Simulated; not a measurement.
# MgTe: thermopower against doping

MgTe, hexagonal, space group P6₃mc (No. 186); a = 4.520 Å and c = 7.330 Å. Bands from Quantum ESPRESSO (PBE, 12 × 12 × 8 k-points) were interpolated to a fine mesh. Transport follows from them with one relaxation time τ for all states and with bands that stay as they are when carriers are added.

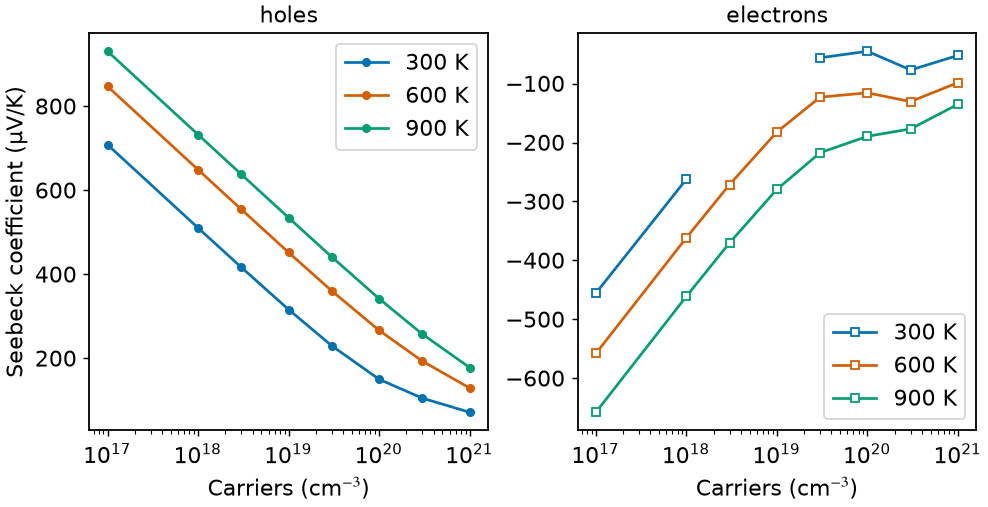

**Which carriers give the larger |S| at 300 K and 10²⁰ cm⁻³?** Holes: 150 µV/K against 45 µV/K.

**What is S of holes at 10¹⁹ cm⁻³ and 300 K?** About 316 µV/K.

**What does heating to 900 K do to it?** |S| rises to 535 µV/K.

**Why does |S| fall with doping?** More carriers bring the Fermi level closer to the band of the holes or into it, so that each carries less energy relative to the Fermi level.

Points that the mesh of k-points doesn't resolve are missing. Spin–orbit coupling is left out; it would split the bands at the edges, which can change the curves for holes most.

Values given without a source come from calculations.

Wall times in the study that this comes from, which may hold more runs than are used here (Quantum ESPRESSO's pw.x, PBE, MgTe, 4 atoms, cutoff 84 Ry), all on 4 MPI ranks of Arm Neoverse V2, shared host:

| run | k-mesh | dense mesh | runs | wall time |
| --- | --- | --- | --- | --- |
| SCF | 9×9×4 | – | 1 | 52 s |
| states at fixed density | 12×12×8 | 12×12×8 | 1 | 75 s |
| bands at fixed density | – | – | 3 | 16 s to 2.9 min each |

Each time is that of one step. Some steps read the files of earlier runs, which need not all be listed here.

[This study's Quantum ESPRESSO runs used version 7.5.]
